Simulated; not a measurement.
# InSe: the dielectric function from several functionals, part 2 of 3

How does InSe absorb light if electrons and holes don't interact? Plan: HSE06 for the gap; optics with PBE on 6×6×2; optics with PBE and scissors to the HSE06 gap on 6×6×2.

Plane waves, PAW; no local fields, no excitons; no spin-orbit coupling unless a run is so named. The steps go on from the part before.

### Step 3. Optics, PBE

The input, input.yaml:

```yaml
crystal:
  lattice:
    - [4.0181119109, 0.0, 0.0]
    - [-2.0090559554, 3.4797869901, 0.0]
    - [0.0, 0.0, 16.9256134872]
  atoms:
    - { symbol: In, position: [0.3333333333, 0.6666666667, 0.1677023329] }
    - { symbol: In, position: [0.6666666667, 0.3333333333, 0.6677023329] }
    - { symbol: In, position: [0.3333333333, 0.6666666667, 0.3322976671] }
    - { symbol: In, position: [0.6666666667, 0.3333333333, 0.8322976671] }
    - { symbol: Se, position: [0.3333333333, 0.6666666667, 0.5927860118] }
    - { symbol: Se, position: [0.6666666667, 0.3333333333, 0.0927860118] }
    - { symbol: Se, position: [0.3333333333, 0.6666666667, 0.9072139882] }
    - { symbol: Se, position: [0.6666666667, 0.3333333333, 0.4072139882] }
kpoints:
  mp_grid: { grid: [6, 6, 2] }
hamiltonian:
  xc: pbe
scf:
  occupations: { method: fixed }
output:
  optics:
    e_range: [0, 12]
    de: 0.05
    sigma: 0.1
    bands: { spectra_wanted_up_to: 12 }
```

Run with:

```sh
$ dft run input.yaml --threads 4 --pin off --max-ram 5529MiB --backend cpu --events-out ev --progress --plain --runs-dir out
```

Standard output:

```text
Warning: RAYON_NUM_THREADS=4 ignored (pool sized by the plan → 4); use --threads N
Engine: dft, x86_64-unknown-linux-gnu
Pseudopotentials: kind: paw
Pseudopotential: In, paw, valence charge 13, recommended cutoff 420 eV (normal), In.paw
Pseudopotential: Se, paw, valence charge 16, recommended cutoff 420 eV (normal), Se.paw
Functional definition: PBE
  parameter kappa = 0.804
  parameter beta = 0.06672455060314922
  exchange = pbe_x(kappa = kappa, mu = beta*pi^2/3)
  correlation = pbe_c(beta = beta)
Crystal: 8 atoms, lattice volume = 236.657 Å³
Basis set: ecut = 420 eV, 4653 PW (Γ)
Bands: 70, of which v1, the nominal top of the filled ones, is band 58 counted from 1 (57 counted from 0)
Symmetry: 24 space group operations
Space group: P63/mmc (ITA 194), of the structure as read, at distance tolerance 6.2e-5 Å
k-points: 14 of 72
Non-local potential: In, projectors of the file, l = 0: 2, l = 1: 2, l = 2: 2, l = 3: 2
Non-local potential: Se, projectors of the file, l = 0: 2, l = 1: 2, l = 2: 3, l = 3: 1
PAW form: soft (Blöchl's): semilocal exchange-correlation on the pseudo side does not see the compensation charge
PAW one-centre angular grid: In, 590 points (default); XC on 64 Gauss nodes
PAW one-centre angular grid: Se, 590 points (default); XC on 64 Gauss nodes
Initial density: superposition of atomic densities (neutral atoms: chi_scale 0, normalization atom), corrected by the library's trained network
Initial wavefunctions: pseudopotential atomic-orbital guess
Functional: x = pbe(κ = 0.804, μ = 0.2195149727645171), c = pbe(β = 0.06672455060314922)
SCF iter   1: F=—  HF=-44271.764727 eV  |F-HF|=—  |Δ(HF+E_count)|=         —  Δρ=1.49e-3  dr2=1.33e-2  ethr=1.77e-3  ⟨swp⟩=4.7  Hψ=3234  notcnv=0  defer=132
preconditioner: auto → Resta (q_TF=auto, 2.423 Å⁻¹)  ε∞=3.3  [insulator: Δε(μ)=0.443 eV  Ē_g=13.975 eV  n_scr=66 (ndim 8)  ℏωp=21.0 eV  f_vac=0.093  ε∞_Penn≈3.3]
SCF iter   2: F=—  HF=-44271.760504 eV  |F-HF|=—  |Δ(HF+E_count)|=   4.22e-3  Δρ=5.85e-4  dr2=7.15e-4  ethr=1.15e-5  ⟨swp⟩=2.6  Hψ=1673  notcnv=0  defer=140
SCF iter   3: F=—  HF=-44271.760745 eV  |F-HF|=—  |Δ(HF+E_count)|=   2.41e-4  Δρ=2.95e-4  dr2=1.87e-4  ethr=6.16e-7  ⟨swp⟩=2.4  Hψ=1236  notcnv=0  defer=140
SCF iter   4: F=—  HF=-44271.760922 eV  |F-HF|=—  |Δ(HF+E_count)|=   1.77e-4  Δρ=4.90e-5  dr2=7.35e-6  ethr=1.61e-7  ⟨swp⟩=2.0  Hψ=1141  notcnv=0  defer=133
SCF iter   5: F=—  HF=-44271.760963 eV  |F-HF|=—  |Δ(HF+E_count)|=   4.14e-5  Δρ=1.38e-5  dr2=5.95e-7  ethr=6.33e-9  ⟨swp⟩=2.9  Hψ=1521  notcnv=0  defer=105
SCF iter   6: F=—  HF=-44271.760964 eV  |F-HF|=—  |Δ(HF+E_count)|=   8.87e-7  Δρ=2.98e-6  dr2=2.63e-8  ethr=5.13e-10  ⟨swp⟩=2.0  Hψ=1687  notcnv=0  defer=105
SCF iter   7: F=—  HF=-44271.760964 eV  |F-HF|=—  |Δ(HF+E_count)|=   1.88e-9  Δρ=1.42e-6  dr2=5.00e-9  ethr=2.27e-11  ⟨swp⟩=2.0  Hψ=1687  notcnv=0  defer=105
SCF iter   8: F=—  HF=-44271.760964 eV  |F-HF|=—  |Δ(HF+E_count)|=   6.10e-9  Δρ=3.93e-7  dr2=4.31e-10  ethr=4.31e-12  ⟨swp⟩=2.0  Hψ=1687  notcnv=0  defer=105
SCF iter   9: F=—  HF=-44271.760964 eV  |F-HF|=—  |Δ(HF+E_count)|=   1.02e-9  Δρ=7.87e-8  dr2=2.36e-11  ethr=1.00e-12  ⟨swp⟩=2.0  Hψ=1087  notcnv=0  defer=105
SCF iter  10: F=-44271.760964 eV  HF=-44271.760964 eV  |F-HF|=2.18e-11  |Δ(HF+E_count)|=  5.09e-11  Δρ=2.01e-8  dr2=1.84e-12  ethr=1.00e-12  ⟨swp⟩=10.4  Hψ=4318  notcnv=0
SCF 1 converged in 10 iterations: F = -44271.760964 eV  dr2 = 1.84e-12
NSCF: frozen V_eff on 14 k-points
Optics k sum: 0 of 14 k-points
[...]
output.optics: what the bands over the 120 summed would add to eps1, eps2 and the energy-loss function is held between a lower and an upper bound (8 Lanczos steps). eps1, eps2 and their loss function (loss_summed_bands) are given on every row as the summed bands alone make them. Along an axis, on a row where the two bounds hold the loss function to about 1 % of the greater of itself and 0.5 % of |1/eps|, its cell (loss_completed) is given, with the completed eps1 and eps2 that it is formed of (a cell that is left empty reads nan in the table and null in the record). The two bounds hold it so along every axis on all 241 rows up to 12.000 eV. The run works to bound the rows up to 12.000 eV and no higher ones: a peak of the loss function over that energy may be left empty with no warning. To have the run work for it, set output.optics.bands.spectra_wanted_up_to to a higher energy. perfect_screening_sum, loss_f_sum_n_eff and, beside carriers, perfect_screening_limit are those of loss_summed_bands: over the bounded function the two sums would run over rows that are not all bounded, and lack what the bands left out lay past the top of the energy grid. Bounded is said of the bands left out alone, which are those that the basis at basis.ecutwfc holds: it says nothing of that cutoff, of the k-point mesh, of what the sum inside its cells errs by (eps2_relative_error), of the factors of all_electron_strengths, nor of how far the SCF is converged. The bands left out are taken at the k-points, and what their mean over the points' cells stands off that by is in neither bound: the run's estimate of it, which the test of a row counts in, is 0.09 % of |eps| at the most among the values given; where the mean stood off by over 0.5 % the points' spread read 0.1 to 3 times that
SCF converged after 10 iterations
Free energy (F): -44271.760964 eV
Harris-Foulkes:  -44271.760964 eV  (|F-HF|=2.18e-11)
Internal energy: -44271.760964 eV  (E = F + TS)
E sigma→0 (E₀):  -44271.760964 eV
Fermi energy:    7.104492 eV
--- Per-component energies (eV) ---
  E_band       = -1841.324587
  E_kinetic    = 1446.336711
  E_local      = -15931.740561  (includes V_loc(G=0)·N_el)
  E_nonlocal   = -914.224092
  E_hartree    = 7343.097805
  E_xc         = -1277.857084
  E_vxc        = -789.548004  (∫ρ·V_xc dr)
  E_paw        = -24265.392850  (= ΣΔE_a)
  E_vpaw       = -338.341908  (= ΣTr[D̂ρ^β])
  E_aug_tail   = -0.002292  (compensation charges beyond the density's cutoff)
  E_ewald      = -10671.978602
  E_smearing   = -0.000000  (= −TS)
  E_closure    = -0.000000  (closes the sum)
  Σ components = -44271.760964   (vs F -44271.760964, Δ=0.00e0)
--- Band table (eV; the first three rows and the last of 14) ---
  k-point 0: bands = ["-40.3130", "-40.3130", "-40.3130", "-40.3130", "-40.3130", "-40.3130", "-40.3130", "-40.3130", "-40.2838", "-40.2838", "-40.2838", "-40.2838", "-40.2837", "-40.2837", "-40.2837", "-40.2837", "-40.2729", "-40.2729", "-40.2729", "-40.2729", "-7.6763", "-7.6758", "-7.4857", "-7.4857", "-7.4854", "-7.4854", "-7.4007", "-7.4007", "-7.4006", "-7.4006", "-7.3899", "-7.3899", "-7.3898", "-7.3898", "-7.2099", "-7.2099", "-7.2097", "-7.2097", "-7.2005", "-7.1947", "-6.3650", "-6.2199", "-6.1368", "-5.9826", "0.8418", "1.1512", "2.9015", "3.7149", "5.6587", "5.7510", "5.7510", "5.8256", "5.8256", "5.9165", "5.9165", "5.9950", "5.9950", "7.1045", "7.5536", "8.7802", "9.2356", "9.2538", "11.3545", "11.3545", "11.4793", "11.4793", "12.3725", "12.5660", "12.5660", "12.8004"]
  k-point 1: bands = ["-40.3130", "-40.3130", "-40.3130", "-40.3130", "-40.3130", "-40.3130", "-40.3130", "-40.3130", "-40.2838", "-40.2838", "-40.2838", "-40.2838", "-40.2837", "-40.2837", "-40.2837", "-40.2837", "-40.2729", "-40.2729", "-40.2729", "-40.2729", "-7.6760", "-7.6760", "-7.4856", "-7.4856", "-7.4856", "-7.4856", "-7.4006", "-7.4006", "-7.4006", "-7.4006", "-7.3899", "-7.3899", "-7.3899", "-7.3899", "-7.2098", "-7.2098", "-7.2098", "-7.2098", "-7.1976", "-7.1976", "-6.3140", "-6.3140", "-6.0381", "-6.0381", "0.9794", "0.9794", "3.2819", "3.2819", "5.7800", "5.7800", "5.7800", "5.7800", "5.9641", "5.9641", "5.9641", "5.9641", "6.2470", "6.2470", "8.3303", "8.3303", "9.2489", "9.2489", "11.4119", "11.4119", "11.4119", "11.4119", "12.6846", "12.6846", "12.6870", "12.6870"]
  k-point 2: bands = ["-40.3130", "-40.3130", "-40.3130", "-40.3130", "-40.3129", "-40.3129", "-40.3129", "-40.3129", "-40.2838", "-40.2838", "-40.2838", "-40.2838", "-40.2837", "-40.2837", "-40.2836", "-40.2836", "-40.2729", "-40.2729", "-40.2728", "-40.2728", "-7.6813", "-7.6808", "-7.5702", "-7.5625", "-7.5095", "-7.5000", "-7.4823", "-7.4820", "-7.3970", "-7.3970", "-7.3820", "-7.3819", "-7.3760", "-7.3759", "-7.2527", "-7.2503", "-7.2122", "-7.2119", "-7.1225", "-7.1219", "-6.0811", "-5.9547", "-5.8744", "-5.7376", "1.0162", "1.2137", "2.9828", "3.2213", "4.4414", "4.5563", "4.7294", "5.3369", "5.4197", "5.5262", "5.6230", "5.7400", "6.0841", "6.8756", "8.7739", "9.2668", "9.7564", "10.0354", "10.7110", "10.9494", "11.5386", "11.6302", "11.6555", "12.0178", "12.7800", "13.1401"]
  k-point 13: bands = ["-40.3129", "-40.3129", "-40.3128", "-40.3128", "-40.3128", "-40.3128", "-40.3128", "-40.3128", "-40.2839", "-40.2839", "-40.2838", "-40.2838", "-40.2838", "-40.2838", "-40.2837", "-40.2837", "-40.2727", "-40.2727", "-40.2727", "-40.2727", "-7.8034", "-7.8034", "-7.7096", "-7.7096", "-7.6110", "-7.6110", "-7.5052", "-7.5052", "-7.3898", "-7.3898", "-7.3507", "-7.3507", "-7.3399", "-7.3399", "-7.2463", "-7.2463", "-7.2426", "-7.2426", "-7.0407", "-7.0407", "-4.9292", "-4.9292", "-4.8619", "-4.8619", "0.9023", "0.9023", "1.6649", "1.6649", "3.1474", "3.1474", "3.5724", "3.5724", "4.5618", "4.5618", "4.7790", "4.7790", "5.5416", "5.5416", "8.9208", "8.9208", "9.4865", "9.4865", "10.5943", "10.5943", "11.4821", "11.4821", "12.8239", "12.8239", "13.7096", "13.7096"]
```

It took 3.7 min on 4 threads of Intel Xeon Platinum 8259CL at 2.50GHz (Skylake/Cascade Lake), shared host; peak memory 1.8 GiB.

From the head of optics.tsv:

```
# eps_inf(xx yy zz) = 8.637663 8.637663 11.016865
# eps_inf_bands = all
# eps_inf_summed_bands(xx yy zz) = 8.515726 8.515726 10.894973
# eps_inf_completed(xx yy zz) = 8.637663 8.637663 11.016865
# eps2_relative_error = 0.0012
# eps_inf_relative_error = 0.0038
# f_sum_n_eff(xx yy zz) = 46.236853 46.236853 46.238518 of n_electrons = 116.000000
# n_bands = 120
# n_bands_set_by = photon_energy
# valid_up_to_ev = 19.327862
# least_direct_gap_ev = 4.491244e-1 at k(fractional) = 0.000000 0.000000 0.000000, k_point = 0, channel = 0, bands = 57 58 (counted from 0)
```

The dielectric function from optics.tsv (yy equals xx), one row in 8 (narrow peaks fall between the rows):

```
E (eV)  ε₂ xx  ε₂ zz  ε₁ xx  ε₁ zz
  0.20   0.00   0.00   8.54  11.09
  0.60   0.02   2.43   8.74  11.63
  1.00   0.12   2.51   9.09  10.17
  1.40   0.22   2.39   9.72  10.13
  1.80   0.96   2.44  10.58  10.77
  2.20   1.50   2.77  11.37  12.50
  2.60   3.26   7.58  13.26  19.40
  3.00   4.92  17.97  13.77   9.78
  3.40   8.90  12.68  16.84   2.70
  3.80  16.85  10.88  12.46   0.95
  4.20  16.73   6.16   2.41  -0.83
  4.60  11.86   4.63  -3.40   2.35
  5.00   8.70   8.76  -2.02   2.91
  5.40   7.07   7.22   1.02  -0.97
  5.80   7.72   5.94   0.37   0.00
  6.20  10.25   7.88  -1.61   0.60
  6.60   6.26   6.19  -4.78  -3.93
  7.00   4.20   3.36  -3.61  -2.97
  7.40   3.43   2.51  -2.84  -1.36
  7.80   2.81   2.55  -2.69  -0.77
  8.20   2.38   2.82  -2.16  -0.29
  8.60   2.11   3.90  -1.54  -1.05
  9.00   1.97   2.50  -1.56  -1.77
  9.40   1.90   1.81  -1.34  -1.25
  9.80   1.77   1.83  -1.47  -1.04
 10.20   1.38   1.68  -1.31  -0.62
 10.60   1.27   1.54  -1.29  -0.96
 11.00   0.99   1.23  -1.07  -0.85
 11.40   0.69   1.06  -0.89  -0.60
 11.80   0.62   1.06  -0.64  -0.53
```

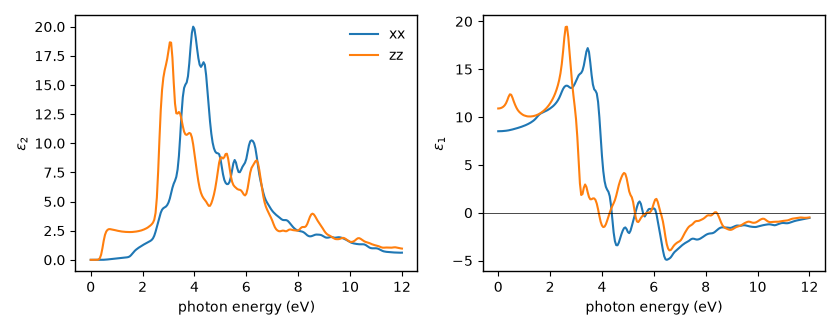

ε₂ and ε₁ against photon energy, from the bands summed.

Tallest peaks of ε₂ (mean of the periodic axes): 10.0 at 3.10 eV, 16.6 at 3.95 eV, 13.1 at 4.35 eV.

(Part 2 of 3 ends here.)
